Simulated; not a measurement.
# Vibrations at H_i in K2TiF6 (P-3m1)

Aim: the vibrational modes that H_i brings to K2TiF6 (P-3m1) at charge +1. Model: a cell of 54 host atoms with 1 H put in, relaxed beforehand.

Calculated with an electronic-structure code; plane-wave PAW DFT, r2SCAN; finite-displacement force constants among the atoms nearest to a defect, the others at rest.

### 1. Starting point

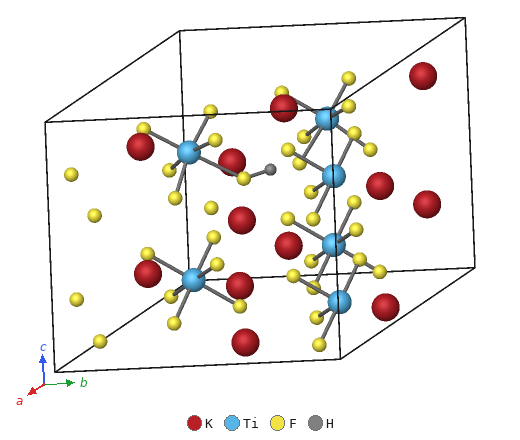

Start, viewed slightly off an axis; potassium red, titanium blue, fluorine yellow, hydrogen grey. Some periodic images of atoms are drawn too.

The cell holds 55 atoms: 12 K, 6 Ti, 36 F and 1 H. Its edges and angles: a = 9.874 Å, b = 9.874 Å, c = 9.207 Å, α = 90.0°, β = 90.0°, γ = 120.0°. It derives from K2TiF6 (space group P-3m1). Nearest the centre at fractional (0.667, 0.576, 0.326): F15 at 0.80 Å, H55 at 1.06 Å, F11 at 2.06 Å, K6 at 2.10 Å, F18 at 2.36 Å, F23 at 2.88 Å, F21 at 2.89 Å, Ti36 at 2.92 Å. The cell carries charge +1.

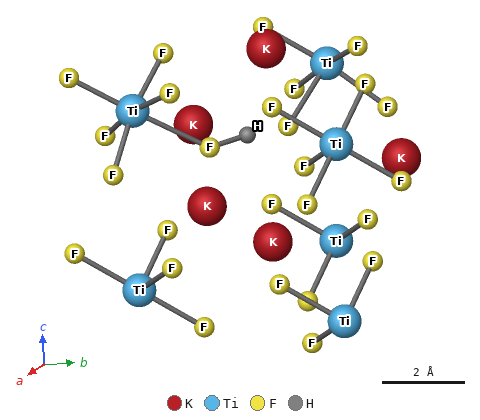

The atoms within 5 Å of the centre.

The cell's shortest repeat is 9.2 Å.

### 2. Vibrational modes, charge +1

Displacing only the atoms next to the defect is far cheaper than the whole cell and serves for modes that stay there; each atom costs up to six self-consistent solves.

The 5 atoms nearest to the defect's starting centre are displaced in turn, the others stay at rest.

Input file phon.qp1/input.yaml:

```yaml
crystal:
  lattice:
    - [8.55128666, 4.93708766, 0.0]
    - [-8.55128666, 4.93708766, 0.0]
    - [0.0, 0.0, 9.20668918]
  atoms:
    - { symbol: K, position: [0.00469693408, 0.67258323673, 0.34247177589] }
    - { symbol: K, position: [0.31329075618, 0.3127352201, 0.34080800107] }
    - { symbol: K, position: [0.67308996499, 0.00049814579, 0.34168099696] }
    - { symbol: K, position: [0.00123867199, 0.33541982151, 0.14507316683] }
    - { symbol: K, position: [0.33676967021, -0.00012718517, 0.14516310127] }
    - { symbol: K, position: [0.67405379823, 0.67314977629, 0.12021297282] }
    - { symbol: Ti, position: [0.00490739265, 0.00336824702, -0.0016270315] }
    - { symbol: Ti, position: [0.33483710168, 0.66708021987, -0.00073704721] }
    - { symbol: Ti, position: [0.66853924882, 0.33372783825, -0.00135644596] }
    - { symbol: F, position: [0.15541044806, -0.00515165521, 0.38583737676] }
    - { symbol: F, position: [0.50922972532, 0.64289866489, 0.39135098579] }
    - { symbol: F, position: [0.81615710839, 0.35125052657, 0.37898441747] }
    - { symbol: F, position: [-0.00414398435, 0.15404439401, 0.38592027415] }
    - { symbol: F, position: [0.35220355569, 0.81580250795, 0.37918169278] }
    - { symbol: F, position: [0.64501880412, 0.51103547737, 0.38669370785] }
    - { symbol: F, position: [0.18693777836, 0.50641147044, 0.38595893372] }
    - { symbol: F, position: [0.50821376072, 0.18636635862, 0.38634590878] }
    - { symbol: F, position: [0.84032728365, 0.839017318, 0.38688528066] }
    - { symbol: F, position: [0.16202319781, 0.1605154017, 0.11065886113] }
    - { symbol: F, position: [0.4950539627, 0.82459396691, 0.11085916598] }
    - { symbol: F, position: [0.82587380189, 0.49359090065, 0.11046748504] }
    - { symbol: F, position: [0.17858427317, 0.66891395787, 0.11246796665] }
    - { symbol: F, position: [0.51154118928, 0.3338512805, 0.11181305603] }
    - { symbol: F, position: [0.84656934531, 0.00269808016, 0.11099432539] }
    - { symbol: F, position: [0.00415348562, 0.845137907, 0.11106992937] }
    - { symbol: F, position: [0.33551017168, 0.51027192603, 0.11232472869] }
    - { symbol: F, position: [0.67018013099, 0.17713411913, 0.1115768235] }
    - { symbol: K, position: [0.00292517011, 0.66767899105, 0.85410076129] }
    - { symbol: K, position: [0.33477754206, 0.33335775155, 0.85322397394] }
    - { symbol: K, position: [0.66903245638, 0.00115162976, 0.85494927747] }
    - { symbol: K, position: [0.00438338822, 0.32853186238, 0.65495333541] }
    - { symbol: K, position: [0.32795631101, -0.00084390699, 0.65455078402] }
    - { symbol: K, position: [0.67633291669, 0.67621439481, 0.67047973739] }
    - { symbol: Ti, position: [-0.00193186946, -0.00322191808, 0.49983052074] }
    - { symbol: Ti, position: [0.3353586082, 0.6613557852, 0.50487793173] }
    - { symbol: Ti, position: [0.66289089731, 0.33160577523, 0.50677248323] }
    - { symbol: F, position: [0.16124866076, 0.00200469721, 0.88487956769] }
    - { symbol: F, position: [0.49271465194, 0.66683846428, 0.88564131943] }
    - { symbol: F, position: [0.82590575463, 0.33546672735, 0.88285196481] }
    - { symbol: F, position: [0.00356181825, 0.15982832472, 0.88498869698] }
    - { symbol: F, position: [0.33634896942, 0.82453692652, 0.88387682625] }
    - { symbol: F, position: [0.6681415039, 0.49160324394, 0.88509570006] }
    - { symbol: F, position: [0.17741883019, 0.51060741668, 0.88514045595] }
    - { symbol: F, position: [0.51233115726, 0.17681901771, 0.88366082383] }
    - { symbol: F, position: [0.84573686766, 0.84430489239, 0.88669403486] }
    - { symbol: F, position: [0.15835627374, 0.15676314297, 0.60914219491] }
    - { symbol: F, position: [0.5014949903, 0.81916420651, 0.60649870281] }
    - { symbol: F, position: [0.81927724599, 0.50129245467, 0.60492266442] }
    - { symbol: F, position: [0.18247839966, 0.6684579111, 0.60921653989] }
    - { symbol: F, position: [0.50899151442, 0.3390195453, 0.61394415368] }
    - { symbol: F, position: [0.84325564555, -0.0002048191, 0.61444874375] }
    - { symbol: F, position: [0.00078731813, 0.84176464475, 0.61437009822] }
    - { symbol: F, position: [0.33727735981, 0.50698434915, 0.61677365129] }
    - { symbol: F, position: [0.67023362454, 0.18030983227, 0.61088298958] }
    - { symbol: H, position: [0.58183026758, 0.57541431505, 0.39576357735] }
  host:
    repeats: [1, 1, 2]
    atoms:
      - { symbol: K, position: [0.0, 0.66666667, 0.70027265] }
      - { symbol: K, position: [0.33333333, 0.33333333, 0.70027265] }
      # ... 25 more atoms of the perfect host
total_charge: 1
basis:
  ecutwfc: 500
  xc_grid: 2
hamiltonian:
  xc: r2scan
kpoints:
  mp_grid: { grid: [1, 1, 1] }
scf:
  occupations: { method: fermi_dirac, width: 0.01 }
  max_iter: 60
output: {}
checkpoint:
  read: "../qp1.relax_smeared.run"
  write: "../phon.qp1.run"
  compress: false
  write_wavefunctions: false
  write_every: 100000
phonons:
  supercell: [1, 1, 1]
  displaced_sites: [5, 10, 14, 17, 54]
```

The run is started by

```console
dft run input.yaml --threads 4 --pin off --max-ram 7536MiB --backend cpu --events-out ev --progress --plain --runs-dir out
```

Numbers of over 12 decimals in the logs are rounded to 6 here.

The log of the run:

```text
[... repeated set-up lines and file paths are left out, and long positions are rounded to six places ...]
Warning: basis.xc_grid 2: finite-displacement phonons take 5 at the least, and a number is run as typed, so the frequencies can be off [figures from the program's tests cut]
Engine: dft, aarch64-unknown-linux-gnu
Pseudopotentials: kind: paw
Pseudopotential: K, paw, valence charge 9, recommended cutoff 500 eV (meta_gga), K.paw
Pseudopotential: Ti, paw, valence charge 12, recommended cutoff 500 eV (meta_gga), Ti.paw
Pseudopotential: F, paw, valence charge 7, recommended cutoff 500 eV (meta_gga), F.paw
Pseudopotential: H, paw, valence charge 1, recommended cutoff 500 eV (meta_gga), H.paw
Functional definition: r2SCAN
  parameter k0 = 0.174
  parameter k1 = 0.065
  parameter a1 = 4.9479
  exchange = r2scan_x(k0 = k0, k1 = k1, a1 = a1)
  correlation = r2scan_c
Crystal: 55 atoms, lattice volume = 777.384 Å³
Basis set: ecut = 500 eV, 19725 PW (Γ), exchange–correlation on 150×150×144 points (8 copies of the dense FFT grid, shifted against one another)
Bands: 271, of which v1, the nominal top of the filled ones, is band 216 counted from 1 (215 counted from 0)
Symmetry: 1 space group operations
k-points: 1
Non-local potential: K, projectors of the file, l = 0: 3, l = 1: 2, l = 2: 2
Non-local potential: Ti, projectors of the file, l = 0: 3, l = 1: 2, l = 2: 3, l = 3: 1
Non-local potential: F, projectors of the file, l = 0: 2, l = 1: 2, l = 2: 1
Non-local potential: H, projectors of the file, l = 0: 2, l = 1: 1
PAW form: soft (Blöchl's): semilocal exchange-correlation on the pseudo side does not see the compensation charge
PAW frozen core: K, regenerated for the run's functional (the file was generated under x = pbe(κ = 0.804, μ = 0.219515), c = pbe(β = 0.066725))
PAW frozen core: Ti, regenerated for the run's functional (the file was generated under x = pbe(κ = 0.804, μ = 0.219515), c = pbe(β = 0.066725))
PAW frozen core: F, regenerated for the run's functional (the file was generated under x = pbe(κ = 0.804, μ = 0.219515), c = pbe(β = 0.066725))
PAW one-centre angular grid: K, 302 points (default); XC on 160 Gauss nodes
PAW one-centre angular grid: Ti, 590 points (default); XC on 160 Gauss nodes
PAW one-centre angular grid: F, 302 points (default); XC on 160 Gauss nodes
PAW one-centre angular grid: H, 302 points (default); XC on 160 Gauss nodes
Initial density: read from a saved state, or passed on in memory by an earlier SCF of this step, an earlier step, the calling program or the single point that the run made first
Stability of the state it starts from, as read at its close in the unpolarized treatment: not read negative (Ritz values of 1 − χ₀K, real part plus size of imaginary part, from 1.1 to 1.7, by its mixing steps under no symmetry)
Initial wavefunctions: those read from a saved state, or passed on in memory by an earlier step or the calling program
Functional: x = r2scan, c = r2scan; τ floored in thin density (d = 2e-4 eV/Å³)
iter 1 solved again at ethr=4.33e-12 eV; its pass at ethr=3.10e-3 eV (dr2=1.87e-8 eV) is discarded
SCF iter   1: F=—  HF=-62794.365038 eV  |F-HF|=—  |Δ(HF+E_count)|=         —  Δρ=1.34e-6  dr2=1.87e-8  dr2_τ=2.10e-9  ethr=4.33e-12  ⟨swp⟩=2.0  Hψ=758  notcnv=0
preconditioner: auto → Resta (q_TF=auto, 2.474 Å⁻¹)  ε∞=3.3  [insulator: Δε(μ)=5.120 eV  Ē_g=17.028 eV  σ=0.010 eV  W_gap=1.00  n_scr=198 (ndim 8)  ℏωp=26.1 eV  f_vac=0.087  D(μ)=0.00/eV (n_scr^D=0)  ε∞_Penn≈3.3]
SCF iter   2: F=—  HF=-62794.365038 eV  |F-HF|=—  |Δ(HF+E_count)|=   1.22e-9  Δρ=7.88e-7  dr2=7.58e-9  dr2_τ=6.54e-10  ethr=4.33e-12  ⟨swp⟩=2.0  Hψ=467  notcnv=0
SCF iter   3: F=—  HF=-62794.365038 eV  |F-HF|=—  |Δ(HF+E_count)|=  7.28e-11  Δρ=4.51e-7  dr2=3.26e-9  dr2_τ=1.35e-10  ethr=1.76e-12  ⟨swp⟩=2.0  Hψ=384  notcnv=0
[...]
SCF 7 converged in 9 iterations: F = -62794.365022 eV  dr2 = 1.75e-12
[...]
SCF 8 converged in 5 iterations: F = -62794.365023 eV  dr2 = 4.08e-12
[...]
SCF 9 converged in 10 iterations: F = -62794.365015 eV  dr2 = 3.60e-12
[...]
SCF 10 converged in 5 iterations: F = -62794.365014 eV  dr2 = 1.54e-12
[...]
SCF 11 converged in 9 iterations: F = -62794.365022 eV  dr2 = 9.36e-13
[...]
SCF 12 converged in 4 iterations: F = -62794.365024 eV  dr2 = 3.00e-12
[...]
SCF 13 converged in 8 iterations: F = -62794.365021 eV  dr2 = 3.89e-12
[...]
SCF 14 converged in 4 iterations: F = -62794.365019 eV  dr2 = 3.59e-12
[...]
SCF 28 converged in 4 iterations: F = -62794.365029 eV  dr2 = 4.31e-12
[...]
SCF 29 converged in 9 iterations: F = -62794.365001 eV  dr2 = 3.56e-12
[...]
SCF 30 converged in 5 iterations: F = -62794.365001 eV  dr2 = 3.07e-12
[...]
SCF 31 converged in 9 iterations: F = -62794.365015 eV  dr2 = 2.30e-12
[...]
SCF 32 converged in 4 iterations: F = -62794.365016 eV  dr2 = 5.83e-12
SCF converged after 2 iterations
Free energy (F): -62794.365038 eV
Harris-Foulkes:  -62794.365038 eV  (|F-HF|=3.64e-11)
Internal energy: -62794.365038 eV  (E = F + TS)
E sigma→0 (E₀):  -62794.365038 eV
Fermi energy:    3.816710 eV
--- Per-component energies (eV) ---
  E_band       = -4416.462267
  E_kinetic    = 12181.884295
  E_local      = -36284.267390  (includes V_loc(G=0)·N_el)
  E_nonlocal   = 2766.756273
  E_hartree    = 13751.701817
  E_xc         = -5038.956851
  E_vxc        = -7250.369296  (∫ρ·V_xc dr)
  E_paw        = -23075.809892  (= ΣΔE_a)
  E_vpaw       = -3835.666222  (= ΣTr[D̂ρ^β])
  E_aug_tail   = 0.036860  (compensation charges beyond the density's cutoff)
  E_vtau       = 501.759579  (kinetic-family band-sum trace: ∫τ·v_τ [+ j·A + Jᵃ·Aᵃ] dr)
  E_ewald      = -27090.705091
  E_core_change = -5.005059  (= ΣΔE_core)
  E_smearing   = -0.000000  (= −TS)
  E_closure    = -0.000000  (closes the sum)
  E_deformation_potential = 13.393320  (in the stress; not in F)
  Σ components = -62794.365038   (vs F -62794.365038, Δ=0.00e0)
--- Forces (eV/Å), atoms counted from 1 ---
  atom   1  K     -0.00001125    -0.00016373     0.00013725
  atom   2  K      0.00006733    -0.00023304    -0.00012668
  [... 3 atoms left out ...]
  atom   6  K      0.00035201     0.00016128    -0.00029070
  [... 4 atoms left out ...]
  atom  11  F      0.00037832     0.00026086    -0.00020444
  [... 3 atoms left out ...]
  atom  15  F      0.00038844     0.00003443     0.00009862
  [... 2 atoms left out ...]
  atom  18  F     -0.00015877     0.00014992    -0.00007492
  [... 2 atoms left out ...]
  atom  21  F     -0.00000810     0.00006327    -0.00003072
  [... 1 atom left out ...]
  atom  23  F     -0.00001511    -0.00000880     0.00001108
  [... 12 atoms left out ...]
  atom  36  Ti     0.00005755     0.00051729     0.00005070
  [... 18 atoms left out ...]
  atom  55  H      0.00040009    -0.00042808     0.00047848
  max |Σ_I F_I| component: 2.95e-3 eV/Å
--- Band table (eV) ---
  k-point 0: bands = ["-56.4693", "-56.3930", "-55.9835", "-55.9798", [... 263 left out ...] "13.7055", "13.7237", "13.7507", "13.9745"]
--- Phonons: 30 displaced members + reference (amplitude 0.0025 Å, Σ member SCF iterations 205) ---
  symmetry images taken by strict's conditions (phonons.symmetry_images: auto; settled by no image being taken that strict refuses)
  force constants formed among 5 of 55 sites (K 5, F 10, F 14, F 17, H 54); the other 50 at rest. The modes move the named sites alone.
  the frequencies, the zero-point energy and the sums are of the block with the acoustic sum rule laid on its rows. Row sums over every site: 7.3e-2 eV/Å² at the most
  transpose residual: 1.2e-4 eV/Å²
  largest component of a force at the reference: 4.8e-4 eV/Å on a named site, 7.3e-4 eV/Å on a site at rest
  frequencies among the named sites at Γ of the cell (cm⁻¹): 121.65 131.02 141.61 166.49 171.92 180.42 206.91 213.93 236.82 263.80 484.76 608.49 1167.96 1257.62 1485.35
  unstable modes among the named sites: 0
  frequencies as built, with no sum rule (cm⁻¹): 120.93 129.08 141.25 166.44 172.02 180.16 206.88 213.66 236.86 263.76 484.69 608.48 1168.07 1257.60 1485.25
  zero-point energy: 0.423949 eV/cell   skipped modes (ω ≤ 0): 0
  not written: the harmonic force-constant file, the file of eigenvectors (these modes' are written with the force constants), the density of states and the dispersion, which are of every site
```

It took 4 min on 4 threads of Arm Neoverse V2, shared host; peak memory 1.4 GiB; 16 min of CPU time.

Frequencies (cm⁻¹): 122, 131, 142, 166, 172, 180, 207, 214, 237, 264, 485, 608, 1168, 1258, 1485.

The highest modes, neighbours within 0.3 cm⁻¹ together, with the atoms that hold the largest share of the mass-weighted motion:

| mode (cm⁻¹) | modes | mostly on | share |
| --- | --- | --- | --- |
| 1485 | 1 | H55 | 0.95 |
| 1258 | 1 | H55 | 0.98 |
| 1168 | 1 | H55 | 0.98 |
| 608 | 1 | 2 F atoms | 0.96 |
| 485 | 1 | F18 | 0.99 |
| 264 | 1 | F11 | 0.86 |
| 237 | 1 | F15 | 0.84 |
| 214 | 1 | F18 | 0.86 |
| 207 | 1 | 3 F atoms | 0.99 |
| 180 | 1 | 2 F atoms | 0.96 |
| 172 | 1 | F15 | 0.81 |
| 166 | 1 | 2 F atoms | 0.98 |

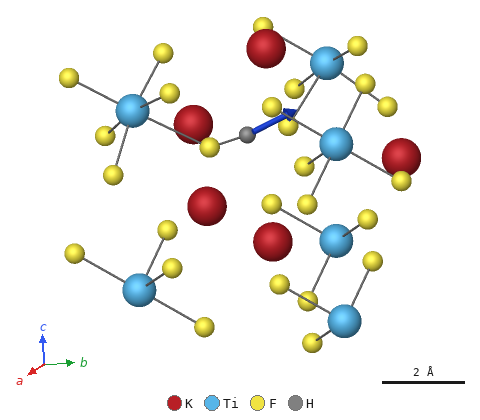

Displacements in the mode at 1485 cm⁻¹; arrows are exaggerated.

The same force constants with one atom's mass changed (harmonic; one of equivalent atoms and modes; a selection: the three modes with most weight on each atom were tried, and rows pass where the shift fits the atom's share). 0.113 u is the muon, whose zero-point motion makes the harmonic value poor.

| atom | mass (u) | new mass (u) | mode (cm⁻¹) | with the new mass (cm⁻¹) | old over new |
| --- | --- | --- | --- | --- | --- |
| H55 | 1.008 | 0.113 | 1485 | 4331 | 0.343 |
| H55 | 1.008 | 0.113 | 1258 | 3714 | 0.339 |
| H55 | 1.008 | 0.113 | 1168 | 3446 | 0.339 |
| H55 | 1.008 | 2.014 | 1485 | 1083 | 1.372 |
| H55 | 1.008 | 2.014 | 1258 | 900 | 1.397 |
| H55 | 1.008 | 2.014 | 1168 | 836 | 1.397 |
| H55 | 1.008 | 3.016 | 1485 | 918 | 1.618 |
| H55 | 1.008 | 3.016 | 1258 | 745 | 1.689 |
| H55 | 1.008 | 3.016 | 1168 | 692 | 1.688 |

### 3. Summary of results

| Quantity | Value |
| --- | --- |
| atoms displaced | 5 |
| highest modes | 1485, 1258, 1168, 608 cm⁻¹ |
| highest mode lies on | H55, share 0.95 |

The highest mode among the displaced atoms lies at 1485 cm⁻¹, with a share of 0.95 on H55. More than 3 % above the host's highest zone-centre mode (662 cm⁻¹, from a linear-response run of the host's unit cell, which may be at another functional or a lower cutoff, so it is good to some per cent) lie 1485 cm⁻¹ (H55), 1258 cm⁻¹ (H55), 1168 cm⁻¹ (H55). A mode above the host's spectrum can't spread into the crystal, and holding atoms can only lower the highest mode, so that one is local unless the host has higher modes off the zone centre. In the relaxed cell the nearest neighbours of H55 are F15 at 1.09 Å, F11 at 1.20 Å and F18 at 2.58 Å. Deuterium moves the 1485 cm⁻¹ mode to 1083 cm⁻¹, a ratio of 1.372 against √2 = 1.414 for a hydrogen on a fixed wall. Limits: harmonic modes at zero temperature, the far atoms held, one cell of 55 atoms sampled at the zone centre, and r2SCAN's own bond lengths, which move frequencies by a few per cent. The run warns that the grid of the exchange–correlation energy is coarse for finite displacements.

[Logs are printed without paths, hosts, clocks, repeated set-up lines and the standing remarks that a program may print on its own settings, such as how far it seeks lower states.]

[Hosts, paths, dates, database ids (printed as entryN), source tags and the programs' standing remarks are cut or masked in the printed files.]

[For some hosts the program warned that the k-mesh of the response run may be too coarse for force constants and the static dielectric constant; such warnings are not shown here.]
